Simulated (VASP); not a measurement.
# A few sheets of TaSe2: relaxation and electronic structure, part 2 of 3

Wanted: how a few sheets of TaSe2 relaxes, and what it costs to take an electron out.

VASP 6.6.1; LDA; plane waves and PAW (Se, Ta).

So far. Step 2 (Surface relaxation): The run ended after 23 ionic steps, 0.078 eV below its first step, once the forces on the free atoms met EDIFFG = -0.03.

## (3) Potential and states of the slab

A static run writes the electrostatic potential without exchange and correlation (LVHAR), which is flat in the vacuum and gives the level to count from. The dipole correction cancels the field that unlike faces would set up across the vacuum.

Contents of INCAR:

```
SYSTEM = TaSe2
PREC = Normal
ENCUT = 300
EDIFF = 1E-06
NELM = 120
ISMEAR = 0
SIGMA = 0.05
LREAL = .FALSE.
ALGO = Fast
GGA = CA
NBANDS = 33
LORBIT = 11
LWAVE = .FALSE.
LCHARG = .TRUE.
IDIPOL = 3
LDIPOL = .TRUE.
DIPOL = 0.5 0.5 0.5
LVHAR = .TRUE.
LVACPOTAV = .TRUE.
LELF = .TRUE.
NEDOS = 1500
```

Contents of POSCAR:

```
TaSe2
1.0
    3.5098476790      0.0000000000      0.0000000000
   -1.7549238390      3.0396172530      0.0000000000
    0.0000000000      0.0000000000     24.8546169610
Se Ta
4 2
Direct
    0.3333333330      0.6666666670      0.6851169544
    0.6666666670      0.3333333330      0.5559015502
    0.3333333330      0.6666666670      0.4440984498
    0.6666666670      0.3333333330      0.3148830456
    0.0000000000      0.0000000000      0.6204085400
    0.0000000000      0.0000000000      0.3795914600
```

Contents of KPOINTS:

```
Automatic mesh
0
Gamma
9 9 1
0 0 0
```

Contents of KPOINTS_OPT:

```
Line mode
14
Line-mode
Reciprocal
  0.00000000   0.00000000   0.00000000 GAMMA
  0.50000000   0.00000000   0.00000000 M

  0.50000000   0.00000000   0.00000000 M
  0.33333333   0.33333333   0.00000000 K

  0.33333333   0.33333333   0.00000000 K
  0.00000000   0.00000000   0.00000000 GAMMA
```

The projector-augmented-wave data sets are Se and Ta (LDA family, release 64).

The run is started by

```bash
> mpirun -np 2 vasp_std
```

What it wrote:

```text
[banner, memory and clock lines left out]
running    2 mpi-ranks, on    1 nodes
 distrk:  each k-point on    2 cores,    1 groups
 distr:  one band on    1 cores,    2 groups

 POSCAR found type information on POSCAR SeTa
 POSCAR found :  2 types and       6 ions
 LDA part: xc-table for (Slater(with rela. corr.)+CA(PZ))
 , standard interpolation
|                                                                             |
|           W    W    AA    RRRRR   N    N  II  N    N   GGGG   !!!           |
|           W    W   A  A   R    R  NN   N  II  NN   N  G    G  !!!           |
|           W    W  A    A  R    R  N N  N  II  N N  N  G       !!!           |
|           W WW W  AAAAAA  RRRRR   N  N N  II  N  N N  G  GGG   !            |
|           WW  WW  A    A  R   R   N   NN  II  N   NN  G    G                |
|           W    W  A    A  R    R  N    N  II  N    N   GGGG   !!!           |
|                                                                             |
|     The number of bands has been changed from the values supplied in        |
|     The orbitals not found in the WAVECAR file will be initialized with     |
|     random numbers, which is usually adequate. For correlated               |
|     calculations, however, you should redo the groundstate calculation.     |
|     I found NBANDS = 33. Now, NBANDS = 34.                                  |
|                                                                             |

 POSCAR, INCAR and KPOINTS ok, starting setup
 FFT: planning ... GRIDC
 FFT: planning ... GRID_SOFT
 FFT: planning ... GRID
 WAVECAR not read
 entering main loop
       N       E                     dE             d eps       ncg     rms          rms(c)
DAV:   1     0.141567054056E+03    0.14157E+03   -0.89614E+03   816   0.507E+02
DAV:   2    -0.327898436625E+02   -0.17436E+03   -0.16337E+03  1138   0.134E+02
DAV:   3    -0.491952341499E+02   -0.16405E+02   -0.16092E+02  1072   0.435E+01
DAV:   4    -0.495606125868E+02   -0.36538E+00   -0.36480E+00  1054   0.732E+00
DAV:   5    -0.495675256632E+02   -0.69131E-02   -0.69122E-02  1036   0.948E-01    0.224E+01
RMM:   6    -0.473702975819E+02    0.21972E+01   -0.36360E+00   876   0.525E+00    0.104E+01
RMM:   7    -0.470255572967E+02    0.34474E+00   -0.88799E-01   884   0.278E+00    0.328E+00
RMM:   8    -0.469856651793E+02    0.39892E-01   -0.24485E-01   984   0.159E+00    0.561E-01
RMM:   9    -0.469788502053E+02    0.68150E-02   -0.27839E-02   964   0.627E-01    0.242E-01
RMM:  10    -0.469783989451E+02    0.45126E-03   -0.54465E-03  1072   0.258E-01    0.116E-01
RMM:  11    -0.469787314252E+02   -0.33248E-03   -0.15948E-03  1058   0.131E-01    0.910E-02
RMM:  12    -0.469787744465E+02   -0.43021E-04   -0.29264E-04  1008   0.584E-02    0.153E-02
RMM:  13    -0.469789447321E+02   -0.17029E-03   -0.10819E-04  1106   0.313E-02    0.232E-02
RMM:  14    -0.469791062387E+02   -0.16151E-03   -0.42839E-05  1033   0.180E-02    0.953E-03
RMM:  15    -0.469792038148E+02   -0.97576E-04   -0.33558E-05  1063   0.150E-02    0.110E-02
RMM:  16    -0.469792402681E+02   -0.36453E-04   -0.10748E-05  1044   0.796E-03    0.468E-03
RMM:  17    -0.469792775352E+02   -0.37267E-04   -0.59619E-06   972   0.579E-03    0.430E-03
RMM:  18    -0.469792999418E+02   -0.22407E-04   -0.15012E-06   839   0.303E-03    0.281E-03
RMM:  19    -0.469793166917E+02   -0.16750E-04   -0.59750E-07   815   0.190E-03    0.255E-03
RMM:  20    -0.469793274896E+02   -0.10798E-04   -0.52870E-07   848   0.185E-03    0.394E-04
RMM:  21    -0.469793288583E+02   -0.13687E-05   -0.82822E-08   594   0.849E-04    0.400E-04
RMM:  22    -0.469793293257E+02   -0.46734E-06   -0.25720E-08   531   0.695E-04
|                                                                             |
|           W    W    AA    RRRRR   N    N  II  N    N   GGGG   !!!           |
|           W    W   A  A   R    R  NN   N  II  NN   N  G    G  !!!           |
|           W    W  A    A  R    R  N N  N  II  N N  N  G       !!!           |
|           W WW W  AAAAAA  RRRRR   N  N N  II  N  N N  G  GGG   !            |
|           WW  WW  A    A  R   R   N   NN  II  N   NN  G    G                |
|           W    W  A    A  R    R  N    N  II  N    N   GGGG   !!!           |
|                                                                             |
|     Did not find any points to average over, which means that no vacuum     |
|     field-free region was found. Please increase the size of  your cell     |
|     in the dimension of the dipole correction to obtain accurate            |
|     workfunction values.                                                    |
|                                                                             |

   1 F= -.46979329E+02 E0= -.46975520E+02  d E =-.761909E-02
 Start KPOINTS_OPT (optional k-point list driver)
k-point batch [1-12\42]
       N       E                     dE             ncg
DAV:   1    -0.562233656075E+02   -0.37543E+04      816
DAV:   2    -0.210093295159E+04   -0.20447E+04     1116
DAV:   3    -0.230379797323E+04   -0.20287E+03     1032
DAV:   4    -0.230849001485E+04   -0.46920E+01     1012
DAV:   5    -0.230860868983E+04   -0.11867E+00     1092
DAV:   6    -0.230861271998E+04   -0.40302E-02     1032
DAV:   7    -0.230861299340E+04   -0.27342E-03     1212
DAV:   8    -0.230861299603E+04   -0.26382E-05      890
DAV:   9    -0.230861299613E+04   -0.99668E-07      650
[...]
k-point batch [37-42\42]
       N       E                     dE             ncg
DAV:   1     0.403866582414E+04   -0.60792E+03      408
DAV:   2     0.301761462004E+04   -0.10211E+04      536
DAV:   3     0.291201391336E+04   -0.10560E+03      480
DAV:   4     0.290938534923E+04   -0.26286E+01      504
DAV:   5     0.290931096950E+04   -0.74380E-01      514
DAV:   6     0.290930742525E+04   -0.35443E-02      536
DAV:   7     0.290930721452E+04   -0.21073E-03      626
DAV:   8     0.290930721410E+04   -0.42574E-06      432
```

It took 87 s on 2 MPI ranks of AMD EPYC 7R43, shared host; peak memory 0.26 GiB.

Parts of OUTCAR (step 3):

```text
The static configuration has the point symmetry D_3d.

 Found     12 irreducible k-points:

   k-points           NKPTS =     12   k-points in BZ     NKDIM =     12   number of bands    NBANDS=     34

   NELECT =      34.0000    total number of electrons

 dipolmoment           0.000000      0.000000      0.000000 electrons x Angstroem

 E-fermi :  -0.1667

 k-point     1 :       0.0000    0.0000    0.0000
  band No.  band energies     occupation
    ...
     12      -1.6550      2.00000
     13      -0.4375      2.00000
     14      -0.4375      2.00000
     15      -0.2894      1.99948
     16      -0.2894      1.99948
     17      -0.1153      0.14584
     18      -0.1153      0.14583
     19      -0.0995      0.05723
     20      -0.0995      0.05723
     21      -0.0129      0.00001
    ...

 k-point     2 :       0.1111   -0.0000    0.0000
  band No.  band energies     occupation
    ...
     13      -1.7293      2.00000
     14      -1.4314      2.00000
     15      -1.1949      2.00000
     16      -1.0630      2.00000
     17      -0.1697      1.06613
     18      -0.0397      0.00033
     19       0.5945      0.00000
     20       0.6352      0.00000
     21       0.6870      0.00000
     22       1.1752      0.00000
    ...

  Total       -4.0034872     -4.0034872     -0.2603328     -0.0000000      0.0000000      0.0000000
  in kB      -24.1899398    -24.1899398     -1.5729873     -0.0000000      0.0000000      0.0000000
  external PRESSURE =     -16.6509556 kB  Pullay stress =       0.0000000 kB

 POSITION                                       TOTAL-FORCE (eV/Angst)
 -----------------------------------------------------------------------------------
     -0.00000      2.02641     17.02832         0.000000      0.000000     -0.019517
      1.75492      1.01321     13.81672        -0.000000     -0.000000      0.017497
     -0.00000      2.02641     11.03790        -0.000000      0.000000     -0.017497
      1.75492      1.01321      7.82630        -0.000000      0.000000      0.019517
      0.00000      0.00000     15.42002         0.000000      0.000000     -0.007899
      0.00000      0.00000      9.43460         0.000000      0.000000      0.007899
 -----------------------------------------------------------------------------------
    total drift:                                0.000000      0.000000     -0.000000

  FREE ENERGIE OF THE ION-ELECTRON SYSTEM (eV)
  ---------------------------------------------------
  free  energy   TOTEN  =       -46.9793293257 eV

  energy  without entropy=      -46.9717102380  energy(sigma->0) =      -46.97551978

 vacuum level on the upper side and lower side of the slab         4.872         4.872

 total charge
# of ion       s       p       d       tot
------------------------------------------
    1        1.474   2.368   0.053   3.896
    2        1.475   2.363   0.058   3.895
    3        1.475   2.363   0.058   3.895
    4        1.474   2.368   0.053   3.896
    5        0.561   0.732   3.270   4.563
    6        0.561   0.732   3.270   4.563
--------------------------------------------------
tot          7.020  10.926   6.763  24.708

[... 6 parts as in an earlier step ...]

[... 6 further parts left out ...]
```

The DOS at the Fermi level is high for the number of transition-metal atoms. It is one value on this mesh and may be a narrow spike; if it stands, a magnetic instability is possible, which a run without spin can't show.

Numbers from this step:

| Item | Value |
| --- | --- |
| electronic cycles | 22 |
| Fermi energy | -0.1667 eV |
| DOS at the Fermi level | 5.821 states/eV/cell |
| vacuum levels | 4.872, 4.872 eV |
| work functions of the upper and lower face | 5.039, 5.039 eV |

Electronic bands along the path, in eV, zero at the Fermi level; # counts the bands kept:

```tsv
point	#9	#10	#11	#12	#13	#14	#15	#16
Γ	-0.27	-0.27	-0.12	-0.12	0.05	0.05	0.07	0.07
M	-2.96	-2.15	-1.72	-1.45	-1.09	-0.86	1.96	1.97
K	-3.37	-3.17	-3.17	-3.02	1.10	1.13	1.27	1.27
Γ	-0.27	-0.27	-0.12	-0.12	0.05	0.05	0.07	0.07
```

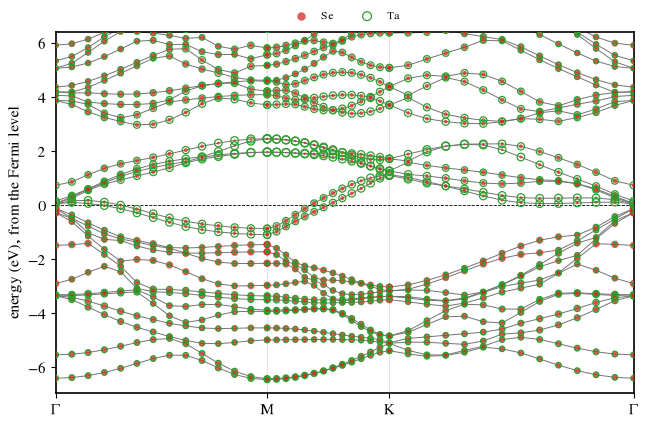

Electronic bands along the path; dots are coloured as in the legend, and their area grows with the weight.

The density of states has structure finer than the step of the table below, so its rows give means over 2 eV, whole bins alone (the curve runs from -12.0 to 8.00 eV). Peaks (eV: height): total -3.5: 13.0, -3.3: 13.6, 2.3: 11.7, 5.5: 10.8; Se s 5.5: 0.435, 6.0: 0.269, 6.2: 0.287, 6.4: 0.308; Se p -5.1: 3.23, -3.5: 4.97, -3.3: 5.01, -2.7: 4.06; Se d 5.6: 0.728, 6.2: 0.662, 7.2: 0.645, 7.9: 0.567; Ta s -6.3: 0.831, -5.7: 1.47, 5.6: 1.35, 6.2: 0.979.

Table of density of states by energy, zero at the Fermi level; means over each step; values in states/eV/cell:

```tsv
energy (eV)	total	Se s	Se p	Se d	Ta s	Ta p	Ta d
-8	0	0	0	0	0	0	0
-6	2.29	0.0499	0.730	0.0115	0.280	0.0595	0.333
-4	5.92	0.0839	2.12	0.0490	0.119	0.267	1.63
-2	3.69	0.0451	1.63	0.0267	0.0384	0.269	0.551
0	2.65	0.0182	0.478	0.0540	0.0350	0.0357	1.51
2	3.52	0.0178	0.377	0.0402	0.0626	0.0151	2.55
4	4.16	0.114	0.599	0.214	0.126	0.0595	1.79
6	4.49	0.162	0.448	0.264	0.405	0.208	0.392
```

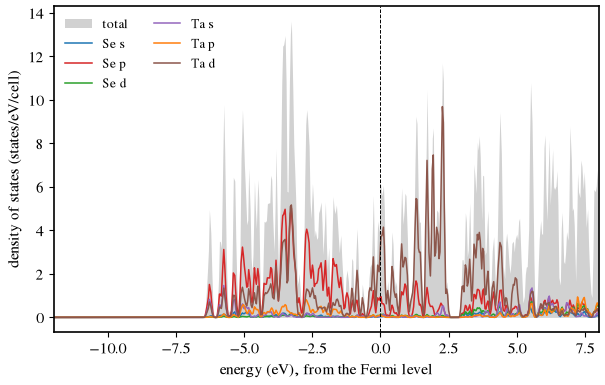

Density of states against energy.

The planar average of the electrostatic potential oscillates, so the rows of the table below give means over windows of 2 Å about each position, cut where the curve ends. Its maxima inside the range that stand out by 2 % of the span (Å: eV): 8.7: -5.27, 10.1: -5.38, 12.4: 3.58, 14.7: -5.38, 16.1: -5.27. Its minima: 7.9: -9.64, 9.4: -7.95, 10.9: -9.72, 13.9: -9.72, 15.4: -7.95, 16.9: -9.64.

Zero at the Fermi level. Table of planar average of the electrostatic potential by height; means over each step:

```tsv
height (Å)	planar average of the electrostatic potential (eV)
0	5.04
2	5.04
4	5.04
6	4.37
8	-6.70
10	-7.46
12	-1.00
14	-6.85
16	-7.41
18	-0.212
20	5.02
22	5.04
24	5.04
```

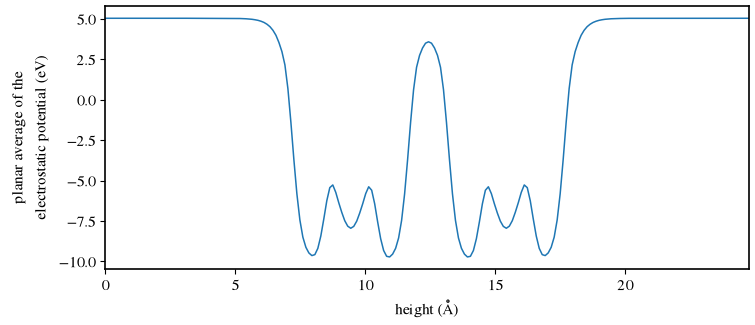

Planar average of the electrostatic potential, plotted against height.

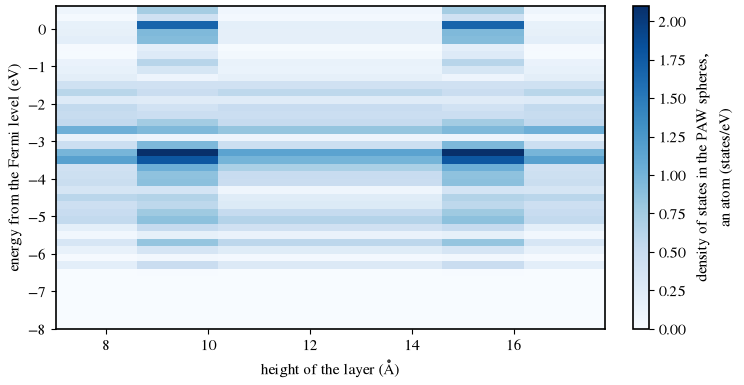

Density of states in the PAW spheres, an atom over height of the layer and energy from the Fermi level.

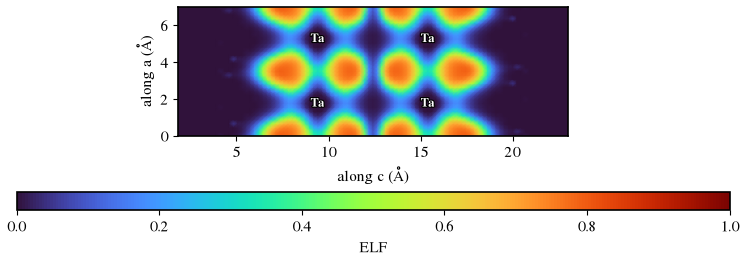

ELF in the ca plane at fractional y = 0.000, with atoms of Ta within 0.2 Å of it. It is the smooth field of the valence electrons, not physical close to the nuclei. The map starts off the cell's origin, so that atoms lie inside it. The far vacuum is left out of the map.

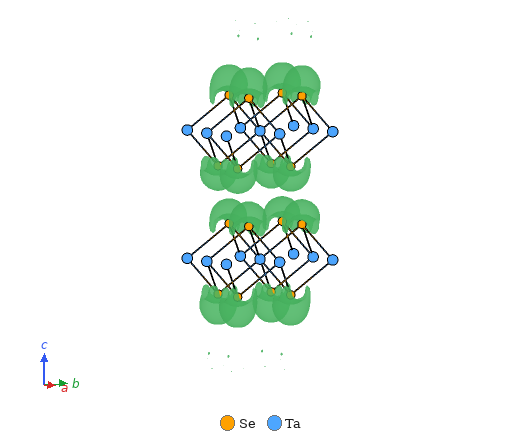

Surface of ELF = 0.85. 2×2×1 cells are drawn.

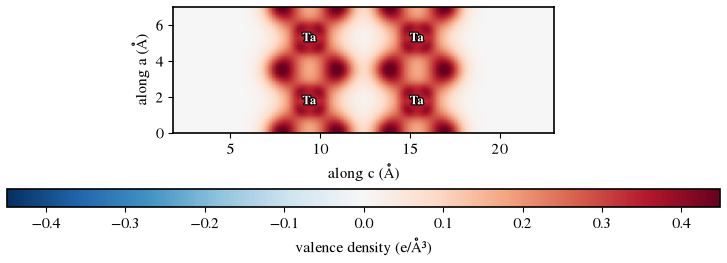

Valence density in the ca plane at fractional y = 0.000, with atoms of Ta within 0.2 Å of it. It is the smooth field of the valence electrons, not physical close to the nuclei. The map starts off the cell's origin, so that atoms lie inside it. The far vacuum is left out of the map.

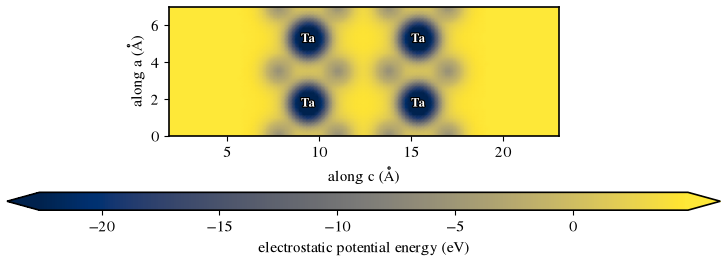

Electrostatic potential energy in the ca plane at fractional y = 0.000, with atoms of Ta within 0.2 Å of it. With pseudopotentials it is smooth inside the atoms' cores, unlike the true potential. The map starts off the cell's origin, so that atoms lie inside it. The far vacuum is left out of the map.

The map of layer states is cut here 0.5 eV above the Fermi level, so it leaves out the states above that.

The vacuum level lies 5.04 eV above the Fermi level at the upper face; both faces agree, as the slab has next to no dipole.

The program found no field-free point at its default tolerance, but its printed level agrees with the flat part of the planar average.

On this mesh the fine structure of the density of states is sampling noise, and high empty states may be cut by the number of bands.

## (4) Putting the energies together

This step: slab, LDA; plane waves and PAW (VASP 6.6.1).

No new run; the numbers come from the runs before.

(Part 2 of 3 ends here.)

[Lines on the potential files, build, host, timing and source positions are cut from VASP's logs without a mark.]

[Logs are printed without paths, hosts, clocks, repeated set-up lines and the standing remarks that a program may print on its own settings, such as how far it seeks lower states.]

[Hosts, paths, dates, database ids (printed as entryN), source tags and the programs' standing remarks are cut or masked in the printed files.]

[Runs that stopped without an error message from VASP are left out.]

[In band tables of VASP the shares of atoms and orbitals are scaled to a sum of 1 inside the atoms' spheres.]
